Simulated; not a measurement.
**InAs (F-43m): phonons and vibrational spectra**

Task: relax InAs (F-43m), then find its harmonic phonons.

Main program and level: unnamed code; DFT PBEsol, scalar-relativistic, plane waves, PAW; PAW set soft_1.

The database entry behind the starting cell differs from later determinations by our own check (about 0.4 % short), so it need not match the best structure at ambient conditions.

## (1) The structure

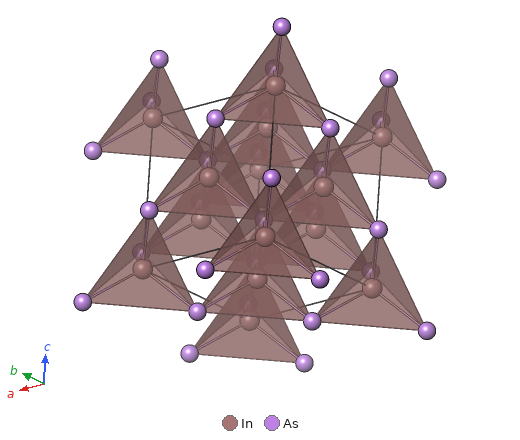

The starting structure, seen from a free direction (indium brown, arsenic purple). This picture shows the conventional cell, with its axes. Some periodic images of atoms are drawn too.

## (2) Relaxation

The cell and atoms are relaxed, since residual forces and stress would shift the frequencies.

Input file input.yaml:

```yaml
crystal:
  lattice:
    - [0.0, 3.018, 3.018]
    - [3.018, 0.0, 3.018]
    - [3.018, 3.018, 0.0]
  atoms:
    - { symbol: In, position: [0.0, 0.0, 0.0] }
    - { symbol: As, position: [0.25, 0.25, 0.25] }
kpoints:
  mp_grid: { grid: [12, 12, 12] }
hamiltonian:
  xc: pbesol
  pseudopotentials: { kind: paw, paw: { folder: soft_1 }, xc_functional: pbe }
scf:
  occupations: { method: gaussian, width: 0.1 }
output:
  forces: true
  stress: true
  eigenvalues: true
relax:
  adjacent_minimum: "off"
  f_tol: 0.005
  max_steps: 80
  cell: { stress_tol: 0.05 }
```

Run with:

```bash
$ dft run input.yaml --threads 4 --pin off --max-ram 10240MiB --backend cpu --events-out ev --progress --plain --runs-dir out
```

Numbers of over 12 decimals in the logs are rounded to 6 here.

What it wrote:

```text
Engine: dft, x86_64-unknown-linux-gnu
Pseudopotentials: kind: paw
Pseudopotential: In, paw, valence charge 13, recommended cutoff 420 eV (normal), soft_1/In.paw
Pseudopotential: As, paw, valence charge 15, recommended cutoff 420 eV (normal), soft_1/As.paw
Functional definition: PBEsol
  exchange = pbesol_x
  correlation = pbesol_c
Crystal: 2 atoms, lattice volume = 54.978 Å³
Basis set: ecut = 420 eV, 1067 PW (Γ), exchange–correlation on 60×60×60 points (8 copies of the dense FFT grid, shifted against one another)
Bands: 18, of which v1, the nominal top of the filled ones, is band 14 counted from 1 (13 counted from 0)
Symmetry: 24 space group operations
Space group: F-43m (ITA 216), of the structure as read, at distance tolerance 3.8e-5 Å
k-points: 72 of 1728 (time reversal used)
Non-local potential: In, projectors of the file, l = 0: 2, l = 1: 2, l = 2: 2, l = 3: 1
Non-local potential: As, projectors of the file, l = 0: 2, l = 1: 2, l = 2: 3, l = 3: 1
PAW form: soft (Blöchl's): semilocal exchange-correlation on the pseudo side does not see the compensation charge
PAW frozen core: In, regenerated for the run's functional, and the local potential with it (the file was generated under x = pbe(κ = 0.804, μ = 0.219515), c = pbe(β = 0.066725))
PAW frozen core: As, regenerated for the run's functional, and the local potential with it (the file was generated under x = pbe(κ = 0.804, μ = 0.219515), c = pbe(β = 0.066725))
PAW one-centre angular grid: In, 590 points (default); XC on 64 Gauss nodes
PAW one-centre angular grid: As, 590 points (default); XC on 64 Gauss nodes
Initial density: superposition of atomic densities (chi_scale 0.1, normalization cell, long waves kept (reshape's long-wave potential 0.00 eV rms))
Initial wavefunctions: pseudopotential atomic-orbital guess
Functional: x = pbesol(κ = 0.804, μ = 0.123457), c = pbesol(β = 0.046)
SCF iter   1: F=—  HF=-10338.982144 eV  |F-HF|=—  |Δ(HF+E_count)|=         —  Δρ=2.89e-2  dr2=3.69e-1  ethr=3.10e-3  ⟨swp⟩=6.0  Hψ=6477  notcnv=0
preconditioner: auto → none  [insulator: Δε(μ)=0.853 eV  Ē_g=14.704 eV  σ=0.100 eV  W_gap=0.80  n_scr=14 (ndim 8)  ℏωp=21.2 eV  f_vac=0.007  D(μ)=0.03/eV (n_scr^D=0)  ε∞_Penn≈3.1]
SCF iter   2: F=—  HF=-10338.903241 eV  |F-HF|=—  |Δ(HF+E_count)|=   7.89e-2  Δρ=1.32e-2  dr2=6.72e-2  ethr=1.32e-3  ⟨swp⟩=2.0  Hψ=2158  notcnv=0
SCF iter   3: F=—  HF=-10338.891993 eV  |F-HF|=—  |Δ(HF+E_count)|=   1.12e-2  Δρ=2.01e-3  dr2=5.05e-3  ethr=2.40e-4  ⟨swp⟩=3.0  Hψ=2233  notcnv=0
SCF iter   4: F=—  HF=-10338.890147 eV  |F-HF|=—  |Δ(HF+E_count)|=   1.85e-3  Δρ=6.24e-4  dr2=1.04e-4  ethr=1.80e-5  ⟨swp⟩=2.0  Hψ=2305  notcnv=0
SCF iter   5: F=—  HF=-10338.890173 eV  |F-HF|=—  |Δ(HF+E_count)|=   2.61e-5  Δρ=1.90e-4  dr2=7.11e-6  ethr=3.73e-7  ⟨swp⟩=3.0  Hψ=2305  notcnv=0
SCF iter   6: F=—  HF=-10338.890178 eV  |F-HF|=—  |Δ(HF+E_count)|=   4.85e-6  Δρ=1.61e-5  dr2=1.11e-7  ethr=2.54e-8  ⟨swp⟩=2.0  Hψ=1532  notcnv=0
SCF iter   7: F=-10338.890178 eV  HF=-10338.890178 eV  |F-HF|=1.64e-8  |Δ(HF+E_count)|=   6.88e-9  Δρ=4.96e-6  dr2=1.14e-8  ethr=3.57e-10  ⟨swp⟩=5.4  Hψ=5648  notcnv=0
SCF 1 converged in 7 iterations: F = -10338.890178 eV  dr2 = 1.14e-8
  greatest PAW one-centre occupation: 0.999 electrons in one spin orbital (limit 2), on the As atom at site 1 (counted from 0), in its partial waves of l = 2
relax step   1: F+E_penalty+E_count = -10338.89017784 eV  Δ(F+E_penalty+E_count) = +0.000e0 eV  max|allowed force component| = 8.789e-17 eV/Å  Δτ_max = 0.0000 Å  P = +1.506 GPa  Ω = 54.978 Å³  (7 SCF iters, dr2 threshold 1.00e-7 eV, accepted)
Crystal: 2 atoms, lattice volume = 56.868 Å³
Basis set: ecut = 420 eV, 1139 PW (Γ), exchange–correlation on 60×60×60 points (8 copies of the dense FFT grid, shifted against one another)
Initial density: handed on by an earlier stage of this run
Initial wavefunctions: those handed on with the density
iter 1 solved again at ethr=3.62e-6 eV; its pass at ethr=3.10e-3 eV (dr2=1.01e-3 eV) is discarded
SCF iter   1: F=—  HF=-10338.895824 eV  |F-HF|=—  |Δ(HF+E_count)|=         —  Δρ=1.13e-3  dr2=9.90e-4  ethr=3.62e-6  ⟨swp⟩=2.0  Hψ=8417  notcnv=0
preconditioner: auto → none  [insulator: Δε(μ)=0.685 eV  Ē_g=14.525 eV  σ=0.100 eV  W_gap=0.81  n_scr=14 (ndim 8)  ℏωp=20.9 eV  f_vac=0.104  D(μ)=0.03/eV (n_scr^D=0)  ε∞_Penn≈3.1]
SCF iter   2: F=—  HF=-10338.895716 eV  |F-HF|=—  |Δ(HF+E_count)|=   1.09e-4  Δρ=4.99e-4  dr2=1.31e-4  ethr=3.53e-6  ⟨swp⟩=2.0  Hψ=1549  notcnv=0
SCF iter   3: F=—  HF=-10338.895735 eV  |F-HF|=—  |Δ(HF+E_count)|=   1.90e-5  Δρ=1.61e-4  dr2=2.12e-5  ethr=4.67e-7  ⟨swp⟩=2.0  Hψ=2304  notcnv=0
SCF iter   4: F=—  HF=-10338.895735 eV  |F-HF|=—  |Δ(HF+E_count)|=   2.59e-7  Δρ=3.55e-5  dr2=4.43e-7  ethr=7.56e-8  ⟨swp⟩=2.0  Hψ=2305  notcnv=0
SCF iter   5: F=-10338.895735 eV  HF=-10338.895735 eV  |F-HF|=2.72e-8  |Δ(HF+E_count)|=   4.79e-7  Δρ=8.86e-6  dr2=2.53e-8  ethr=7.14e-10  ⟨swp⟩=5.6  Hψ=5914  notcnv=0
SCF 2 converged in 5 iterations: F = -10338.895735 eV  dr2 = 2.53e-8
relax step   2: F+E_penalty+E_count = -10338.89573540 eV  Δ(F+E_penalty+E_count) = -5.558e-3 eV  max|allowed force component| = 1.952e-17 eV/Å  Δτ_max = 0.0000 Å  P = -0.458 GPa  Ω = 56.868 Å³  energy of the carried Pulay correction = -2.512e-4 eV  (5 SCF iters, dr2 threshold 2.00e-7 eV, accepted)
Crystal: 2 atoms, lattice volume = 56.416 Å³
iter 1 solved again at ethr=2.34e-7 eV; its pass at ethr=3.10e-3 eV (dr2=6.56e-5 eV) is discarded
SCF iter   1: F=—  HF=-10338.896484 eV  |F-HF|=—  |Δ(HF+E_count)|=         —  Δρ=2.64e-4  dr2=5.28e-5  ethr=2.34e-7  ⟨swp⟩=2.0  Hψ=7522  notcnv=0
preconditioner: auto → none  [insulator: Δε(μ)=0.712 eV  Ē_g=14.556 eV  σ=0.100 eV  W_gap=0.80  n_scr=14 (ndim 8)  ℏωp=21.0 eV  f_vac=0.091  D(μ)=0.03/eV (n_scr^D=0)  ε∞_Penn≈3.1]
SCF iter   2: F=—  HF=-10338.896476 eV  |F-HF|=—  |Δ(HF+E_count)|=   7.53e-6  Δρ=1.16e-4  dr2=6.94e-6  ethr=1.89e-7  ⟨swp⟩=2.0  Hψ=1544  notcnv=0
SCF iter   3: F=—  HF=-10338.896477 eV  |F-HF|=—  |Δ(HF+E_count)|=   5.26e-7  Δρ=3.71e-5  dr2=1.13e-6  ethr=2.48e-8  ⟨swp⟩=2.0  Hψ=2304  notcnv=0
SCF iter   4: F=-10338.896477 eV  HF=-10338.896477 eV  |F-HF|=2.09e-8  |Δ(HF+E_count)|=   1.07e-7  Δρ=8.29e-6  dr2=2.28e-8  ethr=7.14e-10  ⟨swp⟩=6.1  Hψ=6192  notcnv=0
SCF 3 converged in 4 iterations: F = -10338.896477 eV  dr2 = 2.28e-8
relax step   3: F+E_penalty+E_count = -10338.89647665 eV  Δ(F+E_penalty+E_count) = -7.412e-4 eV  max|allowed force component| = 1.648e-17 eV/Å  Δτ_max = 0.0000 Å  P = -0.022 GPa  Ω = 56.416 Å³  energy of the carried Pulay correction = -1.919e-4 eV  (4 SCF iters, dr2 threshold 2.00e-7 eV, accepted)
Initial wavefunctions: pseudopotential atomic-orbital guess (no wavefunctions were taken with the density)
iter 1 solved again at ethr=6.38e-8 eV; its pass at ethr=3.10e-3 eV (dr2=1.79e-5 eV) is discarded
SCF iter   1: F=—  HF=-10338.896660 eV  |F-HF|=—  |Δ(HF+E_count)|=         —  Δρ=6.03e-5  dr2=1.20e-7  ethr=6.38e-8  ⟨swp⟩=3.0  Hψ=10009  notcnv=0
preconditioner: auto → none  [insulator: Δε(μ)=0.711 eV  Ē_g=14.557 eV  σ=0.100 eV  W_gap=0.80  n_scr=14 (ndim 8)  ℏωp=21.0 eV  f_vac=0.092  D(μ)=0.03/eV (n_scr^D=0)  ε∞_Penn≈3.1]
SCF iter   2: F=—  HF=-10338.896673 eV  |F-HF|=—  |Δ(HF+E_count)|=   1.31e-5  Δρ=3.02e-5  dr2=3.41e-8  ethr=4.30e-10  ⟨swp⟩=2.0  Hψ=2255  notcnv=0
SCF iter   3: F=—  HF=-10338.896678 eV  |F-HF|=—  |Δ(HF+E_count)|=   4.56e-6  Δρ=4.84e-6  dr2=1.42e-9  ethr=1.22e-10  ⟨swp⟩=2.0  Hψ=1585  notcnv=0
SCF iter   4: F=—  HF=-10338.896678 eV  |F-HF|=—  |Δ(HF+E_count)|=   1.11e-7  Δρ=3.72e-7  dr2=4.49e-11  ethr=5.08e-12  ⟨swp⟩=2.0  Hψ=2305  notcnv=0
SCF iter   5: F=-10338.896678 eV  HF=-10338.896678 eV  |F-HF|=7.28e-12  |Δ(HF+E_count)|=  1.78e-10  Δρ=1.57e-7  dr2=1.11e-11  ethr=1.00e-12  ⟨swp⟩=6.0  Hψ=5592  notcnv=0
SCF 4 converged in 5 iterations: F = -10338.896678 eV  dr2 = 1.11e-11
relax step   4: F+E_penalty+E_count = -10338.89667806 eV  Δ(F+E_penalty+E_count) = -2.014e-4 eV  max|allowed force component| = 1.924e-17 eV/Å  Δτ_max = 0.0000 Å  P = -0.021 GPa  Ω = 56.416 Å³  stress off target by 2.06e-2 GPa  SCF on the basis re-selected at this cell (its energy is not comparable with the rows above)  (5 SCF iters)
basis re-selected at this cell: Δ(F+E_penalty+E_count) = -2.014e-4 eV, ΔP = +0.001 GPa vs the last step (what re-selecting the basis moved, of the pressure what is left beyond the Pulay correction that the steps carried, after the strain that the cell walked since its last selection, with what the two solves' SCF thresholds leave and, on support functions, any second-order correction that the steps lacked; it is no m [...]
SCF converged after 5 iterations
Free energy (F): -10338.896678 eV
Harris-Foulkes:  -10338.896678 eV  (|F-HF|=7.28e-12)
Internal energy: -10338.896525 eV  (E = F + TS)
E sigma→0 (E₀):  -10338.896601 eV
Entropy (-TS):   -0.000153 eV (-0.077 meV/atom)
Fermi energy:    7.330912 eV
--- Per-component energies (eV) ---
  E_band       = -326.964452
  E_kinetic    = 316.588756
  E_local      = -3506.445099  (includes V_loc(G=0)·N_el)
  E_nonlocal   = -63.451480
  E_hartree    = 1740.260972
  E_xc         = -211.376974
  E_vxc        = -163.006559  (∫ρ·V_xc dr)
  E_paw        = -6109.537308  (= ΣΔE_a)
  E_vpaw       = -391.172179  (= ΣTr[D̂ρ^β])
  E_aug_tail   = 0.000146  (compensation charges beyond the density's cutoff)
  E_ewald      = -2506.137871
  E_core_change = 1.202334  (= ΣΔE_core)
  E_smearing   = -0.000153  (= −TS)
  E_closure    = -0.000000  (closes the sum)
  Σ components = -10338.896678   (vs F -10338.896678, Δ=0.00e0)
--- Forces (eV/Å), atoms counted from 1 ---
  atom   1  In     0.00000000     0.00000000    -0.00000000
  atom   2  As    -0.00000000    -0.00000000     0.00000000
  max |Σ_I F_I| component: 3.55e-17 eV/Å
--- Stress (GPa, compression-positive) ---
       -0.020586      -0.000000      -0.000000
       -0.000000      -0.020586       0.000000
       -0.000000       0.000000      -0.020586
  P = ⅓ Tr σ = -0.0206 GPa (-0.206 kbar)
--- Band table (eV; the first three rows and the last of 72) ---
  k-point 0: bands = [... 10 lower, -4.4917, 6.8797, 7.2703, 7.2703, 7.2703, 11.1291, 11.1291, 11.1291]
  k-point 1: bands = [... 10 lower, -4.4212, 5.9264, 7.1811, 7.1811, 7.9810, 11.1431, 11.2616, 11.2616]
  k-point 2: bands = [... 10 lower, -4.2177, 4.7308, 6.9644, 6.9644, 8.3953, 11.4818, 11.5647, 11.5647]
  k-point 71: bands = [... 10 lower, -2.5038, 1.6237, 4.3733, 4.4569, 11.3649, 11.4769, 12.1443, 13.2472]
--- Relaxed structure (3 steps of the walk, 3 accepted, 1 SCFs on fresh bases) ---
  F+E_penalty+E_count = -10338.89667806 eV   max|allowed force component| = 1.924e-17 eV/Å   (the final SCF, on the basis selected at the relaxed cell)
  cell:  # Å, volume = 56.4158 Å³
    - [0, 3.044086, 3.044086]
    - [3.044086, 0, 3.044086]
    - [3.044086, 3.044086, 0]
  atoms:
    - { symbol: In, position: [0, 0, 0] }
    - { symbol: As, position: [0.25, 0.25, 0.25] }
```

Wall time 8 s (4 threads of Intel Xeon 6975P-C (Granite Rapids), shared host); peak memory 0.45 GiB.

The steps of the relaxation:

```
step  energy less that of the first step (eV)  largest force component (eV/Å)  pressure (GPa)  volume (Å³)
   1                                   0.0000                          0.0000            1.51        54.98
   2                                  -0.0056                          0.0000           -0.46        56.87
   3                                  -0.0063                          0.0000           -0.02        56.42
  4*                                  -0.0065                          0.0000           -0.02        56.42
```

Relaxation steps marked * repeat the geometry before them on a plane-wave basis chosen anew for their cell, so energy and pressure can jump there.

Forces are held to the 24 operations that the run works with; a distortion that breaks them can't arise in this run.

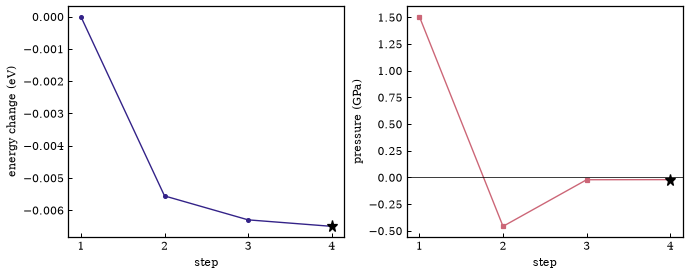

Energy and pressure along the relaxation. Stars mark steps on a basis chosen anew.

```
conventional cell, symmetrised  before  after  change
                         a (Å)   6.036  6.088  +0.9 %
                         b (Å)   6.036  6.088  +0.9 %
                         c (Å)   6.036  6.088  +0.9 %
              volume (Å³/atom)   27.49  28.21  +2.6 %
```

Final coordinates:

```cif
data_structure
_symmetry_space_group_name_H-M 'P 1'
_symmetry_Int_Tables_number 1
_cell_length_a 4.3050
_cell_length_b 4.3050
_cell_length_c 4.3050
_cell_angle_alpha 60.000
_cell_angle_beta 60.000
_cell_angle_gamma 60.000
_cell_volume 56.42
loop_
_atom_site_label
_atom_site_type_symbol
_atom_site_fract_x
_atom_site_fract_y
_atom_site_fract_z
_atom_site_occupancy
In1 In 0.00000 0.00000 0.00000 1
As2 As 0.25000 0.25000 0.25000 1
```

Numbers from this step:

* pressure: -0.02059 GPa
* volume per atom: 28.21 Å³
* gap on the k-mesh: 0 eV

In this step the volume went from 27.49 to 28.21 Å³/atom.

## (3) Tight relaxation

Phonons need a cell at rest on their own settings, so the relaxation is repeated with tight tolerances on forces and stress on the k mesh and occupations of the first response run.

input.yaml, the sections that differ from step 2:

```yaml
crystal:
  lattice:
    - [0.0, 3.0440857753, 3.0440857753]
    - [3.0440857753, 0.0, 3.0440857753]
    - [3.0440857753, 3.0440857753, 0.0]
  atoms:
    - { symbol: In, position: [0.0, 0.0, 0.0] }
    - { symbol: As, position: [0.25, 0.25, 0.25] }
scf:
  occupations: { method: methfessel_paxton, width: 0.2 }
relax:
  adjacent_minimum: "off"
  f_tol: 0.001
  max_steps: 60
  cell: { stress_tol: 0.01 }
# kpoints, hamiltonian, output: as in step 2
```

What it wrote:

```text
[...]
Crystal: 2 atoms, lattice volume = 56.416 Å³
Basis set: ecut = 420 eV, 1067 PW (Γ), exchange–correlation on 60×60×60 points (8 copies of the dense FFT grid, shifted against one another)
Bands: 18, of which v1, the nominal top of the filled ones, is band 14 counted from 1 (13 counted from 0)
Symmetry: 24 space group operations
[...]
k-points: 72 of 1728 (time reversal used)
[...]
k-point 71: bands = [... 10 lower, -2.4979, 1.6285, 4.3780, 4.4615, 11.3742, 11.4840, 12.1527, 13.2544]
--- Relaxed structure (2 steps of the walk, 2 accepted, 1 SCFs on fresh bases) ---
[...]
cell:  # Å, volume = 56.3854 Å³
    - [0, 3.043540, 3.043540]
    - [3.043540, 0, 3.043540]
    - [3.043540, 3.043540, 0]
  atoms:
    - { symbol: In, position: [0, 0, 0] }
    - { symbol: As, position: [0.25, 0.25, 0.25] }
[key lines of the parts left out:]
SCF converged after 4 iterations
Free energy (F): -10338.896389 eV
Fermi energy:    7.321092 eV
P = ⅓ Tr σ = 0.0080 GPa (0.080 kbar)
```

Run time: 5.5 s. Hardware: 4 threads; peak memory 0.44 GiB; 18 s of CPU time.

Little changed from the start: no atom moved by 0.005 Å and no cell edge by 0.1 %.

Numbers from this step:

* pressure: 0.008048 GPa
* volume per atom: 28.19 Å³

The forces vanish by symmetry and the pressure is 0.008 GPa, within the tolerances set. The cell now holds 28.19 Å³/atom.

## (4) Zone-centre response

The zone centre comes first: it holds the modes that light can see, as far as symmetry allows. No field response is asked, since the mesh shows no gap.

input.yaml, the sections that differ from step 3:

```yaml
crystal:
  lattice:
    - [0.0, 3.0435397065, 3.0435397065]
    - [3.0435397065, 0.0, 3.0435397065]
    - [3.0435397065, 3.0435397065, 0.0]
  atoms:
    - { symbol: In, position: [0.0, 0.0, 0.0] }
    - { symbol: As, position: [0.25, 0.25, 0.25] }
output:
  eigenvalues: true
phonons:
  method: dfpt
# kpoints, hamiltonian, scf: as in step 3
# relax: removed
```

What it wrote:

```text
zone centre: on kpoints.mp_grid the ground state, and the responses unless they are solved on pairs of k-points, stand on 163 of the mesh's 1728 k-points, reduced under 8 symmetry operations, with k and −k counted as one. Each operation leaves every solved displacement unchanged or reverses it
[...]
Crystal: 2 atoms, lattice volume = 56.385 Å³
Basis set: ecut = 420 eV, 1067 PW (Γ), exchange–correlation on 60×60×60 points (8 copies of the dense FFT grid, shifted against one another)
Bands: 18, of which v1, the nominal top of the filled ones, is band 14 counted from 1 (13 counted from 0)
Symmetry: 24 space group operations
k-points: 163 of 1728 (irreducible under 8 space group operations, time reversal used)
[...]
SCF iter   1: F=—  HF=-10338.986115 eV  |F-HF|=—  |Δ(HF+E_count)|=         —  Δρ=2.82e-2  dr2=3.59e-1  ethr=3.10e-3  ⟨swp⟩=5.2  Hψ=14832  notcnv=0
[...]
SCF iter  10: F=-10338.896389 eV  HF=-10338.896389 eV  |F-HF|=7.28e-12  |Δ(HF+E_count)|=  1.46e-11  S|Δr|=    0.00e0  Δρ=2.31e-8  dr2=1.67e-13  ethr=1.00e-12  ⟨swp⟩=5.4  Hψ=11407  notcnv=0
SCF 1 converged in 10 iterations: F = -10338.896389 eV  dr2 = 1.67e-13
[...]
DFPT response loops at Γ: preconditioner auto → Kerker (q_TF=auto, 2.428 Å⁻¹) (partly filled bands, converged f_vac=0.092); β = 1.00, the filter's whole step (`scf.mixing.beta` (0.50) is not read by the response loops under this deck's `scf.mixing.preconditioner`; to damp them name `kerker` or `kerker_dos`, under which they read `scf.mixing.beta`, and type it under 1.00, their step now; both keys bind the ground state too); Broyden in place of MSR1
SCF converged after 10 iterations
[...]
Free energy (F): -10338.896389 eV
[...]
Internal energy: -10338.896832 eV  (E = F + TS)
E sigma→0 (E₀):  -10338.896500 eV
Entropy (-TS):   0.000443 eV (0.222 meV/atom)
Fermi energy:    7.321092 eV
[...]
--- Band table (eV; the first three rows and the last of 163) ---
  k-point 0: bands = [... 10 lower, -4.4882, 6.8893, 7.2772, 7.2772, 7.2772, 11.1364, 11.1364, 11.1364]
  k-point 1: bands = [... 10 lower, -4.4177, 5.9342, 7.1880, 7.1880, 7.9895, 11.1505, 11.2689, 11.2689]
  k-point 2: bands = [... 10 lower, -4.2139, 4.7377, 6.9710, 6.9710, 8.4038, 11.4897, 11.5721, 11.5721]
  k-point 162: bands = [... 10 lower, -2.4979, 1.6285, 4.3780, 4.4615, 11.3742, 11.4840, 12.1527, 13.2544]
--- Phonons (Γ-DFPT): 2 representative perturbations + reference, on 163 of 1728 k-points (Σ response iterations 6) ---
  k mesh reduced under 8 symmetry operations, with k and −k counted as one. Each operation leaves every solved displacement unchanged or reverses it
  ASR residual: 5.198e-5 → 0.000e0 eV/Å²; symmetrization residual: 1.404e-5 eV/Å²
  ASR residual per site (eV/Å²): 5.20e-5 4.18e-5
  Γ frequencies (cm⁻¹): 0.00 0.00 0.00 207.97 207.97 207.97
  non-analytic LO–TO correction: not included (Born effective charges unavailable; polar crystals: no LO–TO splitting at Γ)
```

The job ended after 11 s (4 threads; peak memory 0.76 GiB).

The column dr2 measures how far the density is from self-consistency, as an energy; F and HF (Harris–Foulkes) agree once it is small.

Numbers from this step:

| Item | Value |
| --- | --- |
| sum-rule residual before enforcement | 5.20e-5 eV/Å² |
| point group | -43m |
| highest optical mode at the zone centre (no LO-TO term) | 208.0 cm⁻¹ |
| lowest optical zone-centre mode | 208.0 cm⁻¹ |

Patterns of degenerate modes are one choice out of their space. Modes at Γ, with each element's share of the kinetic energy:

```
mode  frequency (cm⁻¹)  symmetry  In %  As %
   1               0.0  acoustic    61    39
   2               0.0  acoustic    61    39
   3               0.0  acoustic    61    39
   4             208.0        T2    39    61
   5             208.0        T2    39    61
   6             208.0        T2    39    61
```

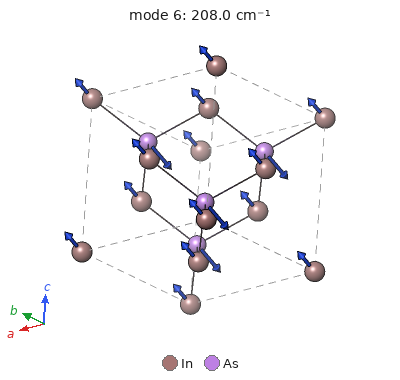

Displacement patterns of mode 6 at Γ; arrows are exaggerated. Bonds to atoms that aren't drawn are left out. Some periodic images of atoms are drawn too.

Before it was imposed, the acoustic sum rule was missed by 5.2e-5 eV/Å². Small misses are needed for a sound result but don't prove that mesh and cutoff are converged. The lowest optical mode is real, 208 cm⁻¹.

(Continued in part 2 of 2.)

[Logs are printed without paths, hosts, clocks, repeated set-up lines and the standing remarks that a program may print on its own settings, such as how far it seeks lower states.]

[Hosts, paths, dates, database ids (printed as entryN), source tags and the programs' standing remarks are cut or masked in the printed files.]
